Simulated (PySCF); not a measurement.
# CAM-B3LYP/6-311+G(d,p) (max memory mb 1860) run of CH6N+ (SMILES C[NH3+])

What is the vertical singlet–triplet gap of CH6N+ at CAM-B3LYP/6-311+G** (max memory mb 1860)? 

Program for the calculation: PySCF 2.14.0.

### Step 1. The molecule

CH6N+: 8 atoms, total charge +1, spin state singlet. As SMILES, `C[NH3+]`. Geometry: relaxed at PBE0-D4/def2-TZVP.

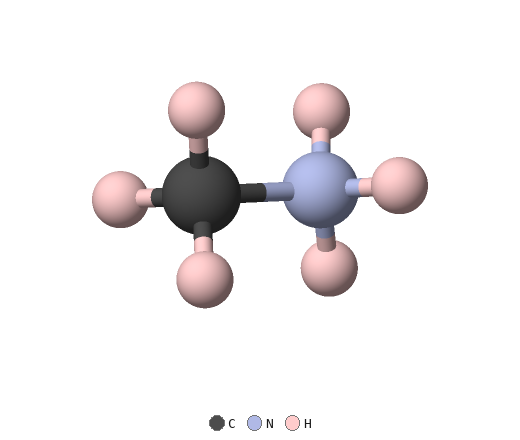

Viewed from a chosen angle; carbon dark grey, nitrogen light blue, hydrogen pink.

### Step 2. A single-point energy at CAM-B3LYP/6-311+G(d,p) (max memory mb 1860)

input.py

```python
# C[NH3+]
from pyscf import gto, dft

system = gto.M(
    atom='''
C       -0.225100       0.293000      -0.663400
N        0.218700      -0.284600       0.644500
H       -0.041000      -0.440800      -1.444600
H       -1.286800       0.519400      -0.597800
H        0.345600       1.199300      -0.851500
H        0.065500       0.371300       1.413900
H        1.214900      -0.515300       0.632300
H       -0.291800      -1.142300       0.866700
''',
    charge=1,
    verbose=4,
    basis='6-311+g**',
    spin=0,
    max_memory=1860,
)

calc0 = dft.RKS(system, xc='cam-b3lyp')
calc0.conv_tol = 1e-10
calc0.grids.level = 4
calc0.kernel()
if not calc0.converged:
    calc0 = calc0.newton().run(calc0.mo_coeff, calc0.mo_occ)

e_tot = calc0.e_tot
print(f'total energy: {e_tot:.8f} hartree')
```

Launch:

```console
OMP_NUM_THREADS=1 python input.py
```

The program printed:

```text
PySCF version 2.14.0

[INPUT] num. atoms = 8
[INPUT] num. electrons = 18
[INPUT] charge = 1
[INPUT] spin (= nelec alpha-beta = 2S) = 0
[INPUT] symmetry False subgroup None
[INPUT] Mole.unit = angstrom
[INPUT] Symbol           X                Y                Z      unit          X                Y                Z       unit  Magmom
[INPUT]  1 C     -0.225100000000   0.293000000000  -0.663400000000 AA   -0.425377350640   0.553689754498  -1.253644311036 Bohr   0.0
[INPUT]  2 N      0.218700000000  -0.284600000000   0.644500000000 AA    0.413283103442  -0.537816055051   1.217928487282 Bohr   0.0
[INPUT]  3 H     -0.041000000000  -0.440800000000  -1.444600000000 AA   -0.077478771107  -0.832991275708  -2.729898359547 Bohr   0.0
[INPUT]  4 H     -1.286800000000   0.519400000000  -0.597800000000 AA   -2.431699577090   0.981523749099  -1.129678277265 Bohr   0.0
[INPUT]  5 H      0.345600000000   1.199300000000  -0.851500000000 AA    0.653089348650   2.266348541191  -1.609101795067 Bohr   0.0
[INPUT]  6 H      0.065500000000   0.371300000000   1.413900000000 AA    0.123777061159   0.701655310051   2.671883767523 Bohr   0.0
[INPUT]  7 H      1.214900000000  -0.515300000000   0.632300000000 AA    2.295828268734  -0.973775871988   1.194873828562 Bohr   0.0
[INPUT]  8 H     -0.291800000000  -1.142300000000   0.866700000000 AA   -0.551422083148  -2.158634152091   1.637825632161 Bohr   0.0

nuclear repulsion = 47.9675183145118
number of shells = 44
number of NR pGTOs = 118
number of NR cGTOs = 80
basis = 6-311+g**
ecp = {}

******** <class 'pyscf.dft.rks.RKS'> ********
method = RKS
initial guess = minao
damping factor = 0
level_shift factor = 0
DIIS = <class 'pyscf.scf.diis.CDIIS'>
diis_start_cycle = 1
diis_space = 8
diis_damp = 0
SCF conv_tol = 1e-10
SCF conv_tol_grad = None
SCF max_cycles = 50
direct_scf = True
direct_scf_tol = 1e-13
XC library pyscf.dft.libxc version 7.0.0
    S. Lehtola, C. Steigemann, M. J.T. Oliveira, and M. A.L. Marques.,  SoftwareX 7, 1–5 (2018)
XC functionals = cam-b3lyp
    T. Yanai, D. P. Tew, and N. C. Handy.,  Chem. Phys. Lett. 393, 51 (2004)
radial grids:
    Treutler-Ahlrichs [JCP 102, 346 (1995); DOI:10.1063/1.469408] (M4) radial grids

becke partition: Becke, JCP 88, 2547 (1988); DOI:10.1063/1.454033
pruning grids: <function nwchem_prune>
grids dens level: 4
symmetrized grids: False
atomic radii adjust function: <function treutler_atomic_radii_adjust>
small_rho_cutoff = 0
Set gradient conv threshold to 1e-05
Initial guess from minao.
tot grids = 150736
init E= -96.5174564855125
  HOMO = -0.425802888673071  LUMO = -0.00701846436233211  gap/eV = 11.39570
cycle= 1 E= -96.1714253757077  delta_E= 0.346  |g|= 0.239  |ddm|= 1.74
  HOMO = -0.699058442904708  LUMO = -0.197500979968744  gap/eV = 13.64807
cycle= 2 E= -96.1829079079573  delta_E= -0.0115  |g|= 0.195  |ddm|= 0.342
  HOMO = -0.695007201724521  LUMO = -0.180940810519594  gap/eV = 13.98846
cycle= 3 E= -96.1899737878385  delta_E= -0.00707  |g|= 0.0375  |ddm|= 0.0963
  HOMO = -0.693874554994534  LUMO = -0.177411403975967  gap/eV = 14.05368
cycle= 4 E= -96.1902205264969  delta_E= -0.000247  |g|= 0.00343  |ddm|= 0.0217
  HOMO = -0.693717183662081  LUMO = -0.177441695456046  gap/eV = 14.04857
cycle= 5 E= -96.1902232933395  delta_E= -2.77e-06  |g|= 0.00132  |ddm|= 0.00393
  HOMO = -0.693380276713919  LUMO = -0.177413596817779  gap/eV = 14.04017
cycle= 6 E= -96.1902236616829  delta_E= -3.68e-07  |g|= 0.000365  |ddm|= 0.00103
  HOMO = -0.69347366507311  LUMO = -0.177420367125414  gap/eV = 14.04253
cycle= 7 E= -96.1902236949921  delta_E= -3.33e-08  |g|= 2.82e-05  |ddm|= 0.000292
  HOMO = -0.693470855795743  LUMO = -0.177417770717263  gap/eV = 14.04252
cycle= 8 E= -96.190223695246  delta_E= -2.54e-10  |g|= 5.1e-06  |ddm|= 3.86e-05
  HOMO = -0.693471231152024  LUMO = -0.177417910400685  gap/eV = 14.04253
cycle= 9 E= -96.1902236952544  delta_E= -8.41e-12  |g|= 5.54e-07  |ddm|= 6.34e-06
  HOMO = -0.693471235746182  LUMO = -0.177417934446439  gap/eV = 14.04253
Extra cycle  E= -96.1902236952546  delta_E= -1.42e-13  |g|= 3.99e-07  |ddm|= 8.8e-07
converged SCF energy = -96.1902236952546
total energy: -96.19022370 hartree
```

Wall time 8.7 s (1 thread of Intel Xeon 6975P-C (Granite Rapids), shared host); peak memory 0.38 GiB.

### Step 3. The triplet

mol.xyz

```xyz
8
CH6N
C     -0.225100     0.293000    -0.663400
N      0.218700    -0.284600     0.644500
H     -0.041000    -0.440800    -1.444600
H     -1.286800     0.519400    -0.597800
H      0.345600     1.199300    -0.851500
H      0.065500     0.371300     1.413900
H      1.214900    -0.515300     0.632300
H     -0.291800    -1.142300     0.866700
```

input.py

```python
from pyscf import gto, dft

mol = gto.Mole()
mol.atom = 'mol.xyz'
mol.max_memory = 1860
mol.spin = 2
mol.basis = '6-311+g**'
mol.verbose = 4
mol.charge = 1
mol.build()

ks = dft.UKS(mol)
ks.xc = 'cam-b3lyp'
ks.conv_tol = 1e-10
ks.grids.level = 4
ks.kernel()
if not ks.converged:
    ks = ks.newton().run(ks.mo_coeff, ks.mo_occ)

e_final = ks.e_tot
print('E = %.10f Eh' % e_final)
```

Launch:

```console
OMP_NUM_THREADS=1 python input.py
```

The program printed:

```text
PySCF version 2.14.0

[INPUT] num. atoms = 8
[INPUT] num. electrons = 18
[INPUT] charge = 1
[INPUT] spin (= nelec alpha-beta = 2S) = 2
[INPUT] symmetry False subgroup None
[INPUT] Mole.unit = angstrom
[INPUT] Symbol           X                Y                Z      unit          X                Y                Z       unit  Magmom
[INPUT]  1 C     -0.225100000000   0.293000000000  -0.663400000000 AA   -0.425377350640   0.553689754498  -1.253644311036 Bohr   0.0
[INPUT]  2 N      0.218700000000  -0.284600000000   0.644500000000 AA    0.413283103442  -0.537816055051   1.217928487282 Bohr   0.0
[INPUT]  3 H     -0.041000000000  -0.440800000000  -1.444600000000 AA   -0.077478771107  -0.832991275708  -2.729898359547 Bohr   0.0
[INPUT]  4 H     -1.286800000000   0.519400000000  -0.597800000000 AA   -2.431699577090   0.981523749099  -1.129678277265 Bohr   0.0
[INPUT]  5 H      0.345600000000   1.199300000000  -0.851500000000 AA    0.653089348650   2.266348541191  -1.609101795067 Bohr   0.0
[INPUT]  6 H      0.065500000000   0.371300000000   1.413900000000 AA    0.123777061159   0.701655310051   2.671883767523 Bohr   0.0
[INPUT]  7 H      1.214900000000  -0.515300000000   0.632300000000 AA    2.295828268734  -0.973775871988   1.194873828562 Bohr   0.0
[INPUT]  8 H     -0.291800000000  -1.142300000000   0.866700000000 AA   -0.551422083148  -2.158634152091   1.637825632161 Bohr   0.0

nuclear repulsion = 47.9675183145118
number of shells = 44
number of NR pGTOs = 118
number of NR cGTOs = 80
basis = 6-311+g**
ecp = {}

******** <class 'pyscf.dft.uks.UKS'> ********
method = UKS
initial guess = minao
damping factor = 0
level_shift factor = 0
DIIS = <class 'pyscf.scf.diis.CDIIS'>
diis_start_cycle = 1
diis_space = 8
diis_damp = 0
SCF conv_tol = 1e-10
SCF conv_tol_grad = None
SCF max_cycles = 50
direct_scf = True
direct_scf_tol = 1e-13
number electrons alpha = 10  beta = 8
XC library pyscf.dft.libxc version 7.0.0
    S. Lehtola, C. Steigemann, M. J.T. Oliveira, and M. A.L. Marques.,  SoftwareX 7, 1–5 (2018)
XC functionals = cam-b3lyp
    T. Yanai, D. P. Tew, and N. C. Handy.,  Chem. Phys. Lett. 393, 51 (2004)
radial grids:
    Treutler-Ahlrichs [JCP 102, 346 (1995); DOI:10.1063/1.469408] (M4) radial grids

becke partition: Becke, JCP 88, 2547 (1988); DOI:10.1063/1.454033
pruning grids: <function nwchem_prune>
grids dens level: 4
symmetrized grids: False
atomic radii adjust function: <function treutler_atomic_radii_adjust>
small_rho_cutoff = 0
Set gradient conv threshold to 1e-05
tot grids = 150736
init E= -96.5174564855125
[... the frontier-level lines of each cycle are left out ...]



cycle= 1 E= -95.734556123644  delta_E= 0.783  |g|= 0.27  |ddm|= 10.1


cycle= 2 E= -95.7726976288729  delta_E= -0.0381  |g|= 0.235  |ddm|= 8.17


cycle= 3 E= -95.7965109451734  delta_E= -0.0238  |g|= 0.0249  |ddm|= 0.263


cycle= 4 E= -95.7973611058578  delta_E= -0.00085  |g|= 0.02  |ddm|= 0.577


cycle= 5 E= -95.7976621318697  delta_E= -0.000301  |g|= 0.00678  |ddm|= 0.117


cycle= 6 E= -95.7978402318218  delta_E= -0.000178  |g|= 0.00373  |ddm|= 0.121


cycle= 7 E= -95.7979046238129  delta_E= -6.44e-05  |g|= 0.00152  |ddm|= 0.057


cycle= 8 E= -95.7979195401845  delta_E= -1.49e-05  |g|= 0.000624  |ddm|= 0.0446


cycle= 9 E= -95.7979228552715  delta_E= -3.32e-06  |g|= 0.000449  |ddm|= 0.0186


cycle= 10 E= -95.7979243860723  delta_E= -1.53e-06  |g|= 0.000421  |ddm|= 0.00387


cycle= 11 E= -95.7979260391476  delta_E= -1.65e-06  |g|= 0.000425  |ddm|= 0.00256


cycle= 12 E= -95.7979262523509  delta_E= -2.13e-07  |g|= 0.000425  |ddm|= 0.000285


cycle= 13 E= -95.7979202691668  delta_E= 5.98e-06  |g|= 0.000412  |ddm|= 0.00768


cycle= 14 E= -95.7978970141986  delta_E= 2.33e-05  |g|= 0.00045  |ddm|= 0.0332


cycle= 15 E= -95.7978965593705  delta_E= 4.55e-07  |g|= 0.000443  |ddm|= 0.00075


cycle= 16 E= -95.7978767412866  delta_E= 1.98e-05  |g|= 0.000518  |ddm|= 0.0405


cycle= 17 E= -95.7978760063608  delta_E= 7.35e-07  |g|= 0.000374  |ddm|= 0.00298


cycle= 18 E= -95.7978665002748  delta_E= 9.51e-06  |g|= 0.00104  |ddm|= 0.0468


cycle= 19 E= -95.7978667493287  delta_E= -2.49e-07  |g|= 0.000845  |ddm|= 0.00481


cycle= 20 E= -95.7978673953598  delta_E= -6.46e-07  |g|= 7.13e-05  |ddm|= 0.00567


cycle= 21 E= -95.7978673543692  delta_E= 4.1e-08  |g|= 6.76e-05  |ddm|= 0.00452


cycle= 22 E= -95.7978673569203  delta_E= -2.55e-09  |g|= 9.33e-06  |ddm|= 0.000436


cycle= 23 E= -95.7978673570502  delta_E= -1.3e-10  |g|= 4.02e-06  |ddm|= 0.000461


cycle= 24 E= -95.7978673568639  delta_E= 1.86e-10  |g|= 1.25e-05  |ddm|= 0.000298


cycle= 25 E= -95.7978673569865  delta_E= -1.23e-10  |g|= 1.29e-06  |ddm|= 9.07e-05


cycle= 26 E= -95.7978673569935  delta_E= -6.99e-12  |g|= 6.94e-07  |ddm|= 3.52e-05


Extra cycle  E= -95.7978673569955  delta_E= -1.99e-12  |g|= 5.46e-07  |ddm|= 3.18e-06
converged SCF energy = -95.7978673569955  <S^2> = 2.0040629  2S+1 = 3.0027074
E = -95.7978673570 Eh
```

It took 29 s on 1 thread of Intel Xeon 6975P-C (Granite Rapids), shared host; peak memory 0.39 GiB.

### Step 4. Summary of results

At CAM-B3LYP/6-311+G** (max memory mb 1860):

| quantity | value |
| --- | --- |
| singlet: total energy | -96.19022 Eh |
| singlet: HOMO energy | -18.87 eV |
| singlet: LUMO energy | -4.83 eV |
| singlet: HOMO–LUMO gap | 14.04 eV |
| triplet: total energy | -95.79787 Eh |
| triplet: HOMO energy (highest over α and β) | -8.90 eV |
| triplet: ⟨S²⟩ | 2.004 |
| vertical energy of the triplet above the singlet | 10.677 eV |

What this shows: At this shape the triplet lies 10.68 eV (246 kcal/mol) above the singlet. Mulliken charges (singlet) run from -0.38 on N2 to +0.35 on H6; in a basis this large or diffuse they mean little. Mulliken charges (triplet) run from -0.90 on C1 to +0.36 on H3; in a basis this large or diffuse they mean little.
